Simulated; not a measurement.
**Molecular dynamics of Si2F2**

The run: molecular dynamics of Si2F2. Method and program: RKS PBE/6-31G*.

The geometry comes from this level: B3LYP-D4/def2-TZVP.

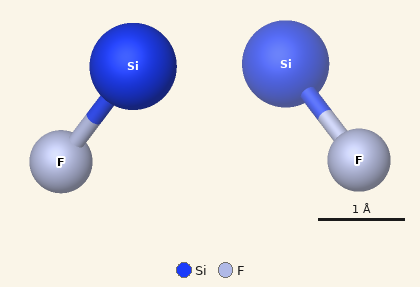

Figure 1. The structure as given in the input (ball-and-stick view, seen at a tilt). Bond lengths as drawn: F–Si 1.64 Å.

### Input
```yaml
crystal:
  periodic: [false, false, false]
  atoms:
    - {symbol: Si, position_ang: [1.053055, -0.840381, -0.377734]}
    - {symbol: Si, position_ang: [-1.356800, 0.047139, -0.347103]}
    - {symbol: F, position_ang: [1.590618, 0.698214, -0.566792]}
    - {symbol: F, position_ang: [-1.286872, 0.095029, 1.291640]}
basis:
  gaussian: {orbitals: "6-31G*"}
hamiltonian: {xc: {name: PBE}}
md: {timestep: 1 fs, n_steps: 15, ensemble: nvt_nose_hoover, temperature: 700, initial_velocities: maxwell_boltzmann, seed: 253}
scf: {omitted_lower_state_checks: [starts]}
```

Run on 4 threads of Arm Neoverse V1, 23 GiB of memory available, shared host.

Launch command:
```bash
dft run in.yaml --threads 4 --pin off --events-out ev --progress --plain --max-ram 3916MiB
```

### What the program printed
```
Functional definition: PBE
  name "PBE"
  cite "Perdew, Burke & Ernzerhof, Phys. Rev. Lett. 77, 3865 (1996) doi:10.1103/PhysRevLett.77.3865"
  parent pbe
  parameter kappa = 0.804
  parameter beta = 0.06672455060314922
  exchange = pbe_x(kappa = kappa, mu = beta*pi^2/3)
  correlation = pbe_c(beta = beta)
these checks for a lower state are left out or cut short: starts
652 factors; their error is unknown
mean field evaluation 1: about -21171.5519 eV, gradient 4.3e1 eV
mean field evaluation 2: about -21142.7162 eV, gradient 1.4e2 eV
mean field evaluation 4: about -21174.3566 eV, gradient 3.8e0 eV
mean field evaluation 8: about -21174.4036 eV, gradient 1.1e-1 eV
mean field evaluation 16: about -21174.3237 eV, gradient 1.6e-4 eV
mean field -21174.32374474 eV, -778.1420451472 hartree, gradient 3.1e-5 eV, S^2 0.000000; 0 other end points of the search recorded, 0 dependent functions left out
the calculation of the forces begins
reference -21174.32377529 eV, -778.1420462698 hartree; 23, 23 occupied and 45, 45 virtual orbitals, 652 factors
md step     0: t =     0.00 fs  T =   700.0 K  F+E_penalty+E_count = -21174.32374474 eV  E_kin = 0.180964 eV  conserved = -21174.14278074 eV  (26 SCF iters)
these checks for a lower state are left out or cut short: starts, cluster_reference, orbital_swaps, neighbouring_geometries, increment
652 factors; their error is unknown
mean field -21174.31719012 eV, -778.1418042694 hartree, gradient 5.2e-6 eV, S^2 0.000000; 0 other end points of the search recorded, 0 dependent functions left out
[... from here on the field's lines of each further geometry are left out, up to the last ...]
md step     1: t =     1.00 fs  T =   674.7 K  F+E_penalty+E_count = -21174.31719012 eV  E_kin = 0.174433 eV  conserved = -21174.14275746 eV  (32 SCF iters)
md step     2: t =     2.00 fs  T =   635.8 K  F+E_penalty+E_count = -21174.30707305 eV  E_kin = 0.164366 eV  conserved = -21174.14270885 eV  (32 SCF iters)
md step     3: t =     3.00 fs  T =   586.3 K  F+E_penalty+E_count = -21174.29421030 eV  E_kin = 0.151578 eV  conserved = -21174.14263827 eV  (32 SCF iters)
md step     4: t =     4.00 fs  T =   530.8 K  F+E_penalty+E_count = -21174.27975114 eV  E_kin = 0.137212 eV  conserved = -21174.14255341 eV  (32 SCF iters)
md step     5: t =     5.00 fs  T =   474.3 K  F+E_penalty+E_count = -21174.26505637 eV  E_kin = 0.122619 eV  conserved = -21174.14246535 eV  (32 SCF iters)
md step     6: t =     6.00 fs  T =   422.3 K  F+E_penalty+E_count = -21174.25152393 eV  E_kin = 0.109185 eV  conserved = -21174.14238710 eV  (32 SCF iters)
md step     7: t =     7.00 fs  T =   379.6 K  F+E_penalty+E_count = -21174.24038732 eV  E_kin = 0.098131 eV  conserved = -21174.14233046 eV  (32 SCF iters)
md step     8: t =     8.00 fs  T =   349.4 K  F+E_penalty+E_count = -21174.23252986 eV  E_kin = 0.090331 eV  conserved = -21174.14230509 eV  (32 SCF iters)
md step     9: t =     9.00 fs  T =   333.4 K  F+E_penalty+E_count = -21174.22834890 eV  E_kin = 0.086181 eV  conserved = -21174.14231351 eV  (32 SCF iters)
md step    10: t =    10.00 fs  T =   330.9 K  F+E_penalty+E_count = -21174.22771088 eV  E_kin = 0.085551 eV  conserved = -21174.14235252 eV  (32 SCF iters)
md step    11: t =    11.00 fs  T =   339.8 K  F+E_penalty+E_count = -21174.22999949 eV  E_kin = 0.087835 eV  conserved = -21174.14241403 eV  (32 SCF iters)
md step    12: t =    12.00 fs  T =   356.2 K  F+E_penalty+E_count = -21174.23424356 eV  E_kin = 0.092076 eV  conserved = -21174.14248549 eV  (32 SCF iters)
md step    13: t =    13.00 fs  T =   375.8 K  F+E_penalty+E_count = -21174.23929715 eV  E_kin = 0.097141 eV  conserved = -21174.14255522 eV  (32 SCF iters)
md step    14: t =    14.00 fs  T =   394.2 K  F+E_penalty+E_count = -21174.24402352 eV  E_kin = 0.101903 eV  conserved = -21174.14261375 eV  (32 SCF iters)
the calculation of the forces begins
reference -21174.24748054 eV, -778.1392424892 hartree; 23, 23 occupied and 45, 45 virtual orbitals, 652 factors
these checks for a lower state are left out or cut short: starts
652 factors; their error is unknown
mean field -21174.24744970 eV, -778.1392413560 hartree, gradient 7.5e-6 eV, S^2 0.000000; 0 other end points of the search recorded, 0 dependent functions left out
the calculation of the forces begins
reference -21174.24748054 eV, -778.1392424892 hartree; 23, 23 occupied and 45, 45 virtual orbitals, 652 factors
md step    15: t =    15.00 fs  T =   407.7 K  F+E_penalty+E_count = -21174.24744970 eV  E_kin = 0.105397 eV  conserved = -21174.14265388 eV  (12 SCF iters)
```

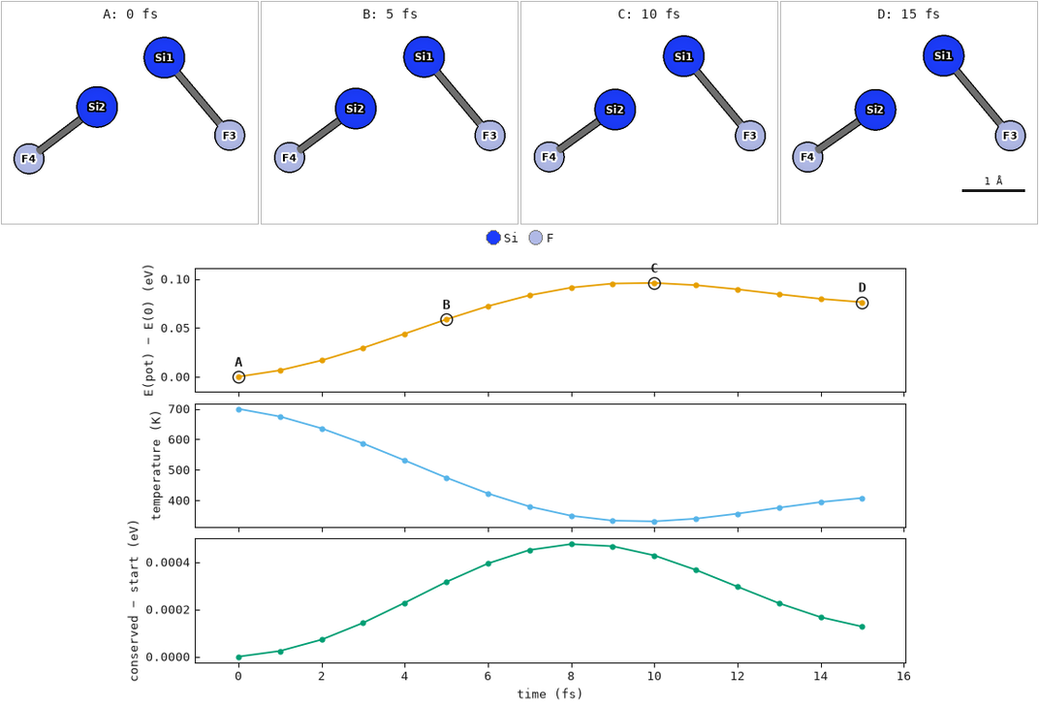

Figure 2. Frames of the molecular dynamics (ball-and-stick, seen at a tilt) above the curves, on which the letters mark them. The trajectory kept here has 16 frames over 15 fs. The temperature starts at 700 K, ranges from 331 to 700 K and averages 361 K over the second half. The potential energy ends 0.076 eV above its first value. The conserved quantity stays within 0.00048 eV. After an unweighted best fit of the last frame on the first, the root-mean-square displacement is 0.06 Å.

```
Total energy: -21174.24748054 eV, -778.1392424892 hartree
Atom 0 at     1.115676    -0.886870    -0.356420 Å, force    -0.432054     1.024407    -0.187001 eV/Å
Atom 1 at    -1.408822     0.094909    -0.342794 Å, force     0.658929    -0.296338    -0.753240 eV/Å
Atom 2 at     1.580369     0.724783    -0.596105 Å, force    -0.199992    -0.766641     0.130665 eV/Å
Atom 3 at    -1.292291     0.066568     1.283076 Å, force    -0.026883     0.038572     0.809576 eV/Å
Dipole moment:    -0.109861    -0.224078    -0.155151 e Å
Checks for a lower state left out: starts
```

### Trajectory as extended XYZ (Å, eV, eV/Å), 16 frames, from step=0 to step=15
```
4
Properties=species:S:1:pos:R:3:forces:R:3 step=0 time_fs=0.0 energy=-21174.32375 temperature=700.0
Si    1.0531   -0.8404   -0.3777   -0.2343  -0.4899   0.0882
Si   -1.3568    0.0471   -0.3471    0.0403  -0.0139  -0.5477
F     1.5906    0.6982   -0.5668    0.1569   0.5064  -0.0734
F    -1.2869    0.0950    1.2916    0.0371  -0.0026   0.5329
4
Properties=species:S:1:pos:R:3:forces:R:3 step=1 time_fs=1.0 energy=-21174.31719 temperature=674.7
Si    1.0579   -0.8439   -0.3762   -0.2449  -0.3750   0.0637
Si   -1.3609    0.0507   -0.3428    0.0860  -0.0461  -0.8593
F     1.5900    0.7002   -0.5688    0.1227   0.4088  -0.0602
F    -1.2874    0.0930    1.2851    0.0362   0.0123   0.8558
4
Properties=species:S:1:pos:R:3:forces:R:3 step=2 time_fs=2.0 energy=-21174.30707 temperature=635.8
Si    1.0626   -0.8475   -0.3747   -0.2517  -0.2517   0.0383
Si   -1.3649    0.0542   -0.3388    0.1285  -0.0756  -1.1663
F     1.5895    0.7023   -0.5708    0.0862   0.3024  -0.0455
F    -1.2879    0.0910    1.2789    0.0370   0.0249   1.1735
4
Properties=species:S:1:pos:R:3:forces:R:3 step=3 time_fs=3.0 energy=-21174.29421 temperature=586.3
Si    1.0673   -0.8512   -0.3731   -0.2562  -0.1231   0.0124
Si   -1.3689    0.0576   -0.3353    0.1682  -0.1021  -1.4566
F     1.5890    0.7047   -0.5728    0.0487   0.1902  -0.0296
F    -1.2883    0.0890    1.2734    0.0394   0.0350   1.4738
4
Properties=species:S:1:pos:R:3:forces:R:3 step=4 time_fs=4.0 energy=-21174.27975 temperature=530.8
Si    1.0719   -0.8549   -0.3716   -0.2596   0.0081  -0.0133
Si   -1.3729    0.0611   -0.3322    0.2057  -0.1256  -1.7172
F     1.5885    0.7071   -0.5749    0.0113   0.0753  -0.0130
F    -1.2888    0.0870    1.2686    0.0426   0.0422   1.7434
4
Properties=species:S:1:pos:R:3:forces:R:3 step=5 time_fs=5.0 energy=-21174.26506 temperature=474.3
Si    1.0763   -0.8586   -0.3700   -0.2631   0.1390  -0.0385
Si   -1.3768    0.0645   -0.3297    0.2420  -0.1461  -1.9346
F     1.5880    0.7095   -0.5769   -0.0251  -0.0396   0.0042
F    -1.2892    0.0850    1.2646    0.0461   0.0467   1.9689
4
Properties=species:S:1:pos:R:3:forces:R:3 step=6 time_fs=6.0 energy=-21174.25152 temperature=422.3
Si    1.0807   -0.8623   -0.3685   -0.2675   0.2673  -0.0626
Si   -1.3806    0.0678   -0.3278    0.2780  -0.1639  -2.0966
F     1.5876    0.7120   -0.5790   -0.0594  -0.1519   0.0213
F    -1.2896    0.0831    1.2617    0.0490   0.0486   2.1379
4
Properties=species:S:1:pos:R:3:forces:R:3 step=7 time_fs=7.0 energy=-21174.24039 temperature=379.6
Si    1.0850   -0.8659   -0.3670   -0.2738   0.3906  -0.0853
Si   -1.3843    0.0711   -0.3267    0.3145  -0.1796  -2.1934
F     1.5871    0.7143   -0.5810   -0.0911  -0.2594   0.0382
F    -1.2900    0.0812    1.2599    0.0504   0.0483   2.2405
4
Properties=species:S:1:pos:R:3:forces:R:3 step=8 time_fs=8.0 energy=-21174.23253 temperature=349.4
Si    1.0892   -0.8693   -0.3655   -0.2827   0.5073  -0.1061
Si   -1.3878    0.0744   -0.3264    0.3524  -0.1937  -2.2188
F     1.5865    0.7165   -0.5831   -0.1194  -0.3600   0.0544
F    -1.2903    0.0793    1.2592    0.0496   0.0465   2.2706
4
Properties=species:S:1:pos:R:3:forces:R:3 step=9 time_fs=9.0 energy=-21174.22835 temperature=333.4
Si    1.0933   -0.8726   -0.3641   -0.2944   0.6155  -0.1250
Si   -1.3913    0.0775   -0.3268    0.3923  -0.2070  -2.1711
F     1.5859    0.7186   -0.5851   -0.1439  -0.4522   0.0698
F    -1.2907    0.0774    1.2596    0.0461   0.0437   2.2263
4
Properties=species:S:1:pos:R:3:forces:R:3 step=10 time_fs=10.0 energy=-21174.22771 temperature=330.9
Si    1.0973   -0.8757   -0.3626   -0.3094   0.7140  -0.1415
Si   -1.3947    0.0806   -0.3279    0.4342  -0.2200  -2.0532
F     1.5852    0.7204   -0.5870   -0.1644  -0.5346   0.0839
F    -1.2910    0.0755    1.2612    0.0396   0.0406   2.1108
4
Properties=species:S:1:pos:R:3:forces:R:3 step=11 time_fs=11.0 energy=-21174.23000 temperature=339.8
Si    1.1013   -0.8785   -0.3613   -0.3277   0.8015  -0.1557
Si   -1.3978    0.0837   -0.3298    0.4780  -0.2335  -1.8722
F     1.5844    0.7220   -0.5890   -0.1805  -0.6060   0.0968
F    -1.2912    0.0737    1.2639    0.0302   0.0380   1.9312
4
Properties=species:S:1:pos:R:3:forces:R:3 step=12 time_fs=12.0 energy=-21174.23424 temperature=356.2
Si    1.1050   -0.8811   -0.3600   -0.3493   0.8771  -0.1674
Si   -1.4009    0.0866   -0.3323    0.5232  -0.2477  -1.6388
F     1.5836    0.7232   -0.5908   -0.1922  -0.6656   0.1080
F    -1.2915    0.0719    1.2675    0.0183   0.0362   1.6982
4
Properties=species:S:1:pos:R:3:forces:R:3 step=13 time_fs=13.0 energy=-21174.23930 temperature=375.8
Si    1.1087   -0.8833   -0.3587   -0.3740   0.9399  -0.1765
Si   -1.4037    0.0895   -0.3354    0.5691  -0.2629  -1.3656
F     1.5826    0.7241   -0.5926   -0.1993  -0.7126   0.1175
F    -1.2918    0.0701    1.2720    0.0043   0.0356   1.4246
4
Properties=species:S:1:pos:R:3:forces:R:3 step=14 time_fs=14.0 energy=-21174.24402 temperature=394.2
Si    1.1123   -0.8853   -0.3575   -0.4017   0.9892  -0.1830
Si   -1.4064    0.0922   -0.3389    0.6146  -0.2791  -1.0661
F     1.5815    0.7246   -0.5944   -0.2019  -0.7464   0.1251
F    -1.2920    0.0683    1.2773   -0.0110   0.0364   1.1241
4
Properties=species:S:1:pos:R:3:forces:R:3 step=15 time_fs=15.0 energy=-21174.24745 temperature=407.7
Si    1.1157   -0.8869   -0.3564   -0.4321   1.0244  -0.1870
Si   -1.4088    0.0949   -0.3428    0.6589  -0.2963  -0.7532
F     1.5804    0.7248   -0.5961   -0.2000  -0.7666   0.1307
F    -1.2923    0.0666    1.2831   -0.0269   0.0386   0.8096
```

### Results in brief

```tsv
quantity	value
outcome	finished
mean temperature over the second half	361 K
trajectory	15 steps, 15 fs
ensemble	nvt_nose_hoover
temperature in the input	700 K
time step	1 fs
potential energy (last step)	−21174.2475 eV
SCF solution under orbital rotations (last step)	stable
largest force (length of the vector) (last step)	1.127 eV/Å
dipole moment (last step)	1.41 D
wall time	9 s (CPU time 29 s)
peak memory	0.31 GiB
```

### Remarks

So short a trajectory is not equilibrated. The temperature stays far from the 700 K of the thermostat over the second half: the run isn't equilibrated.
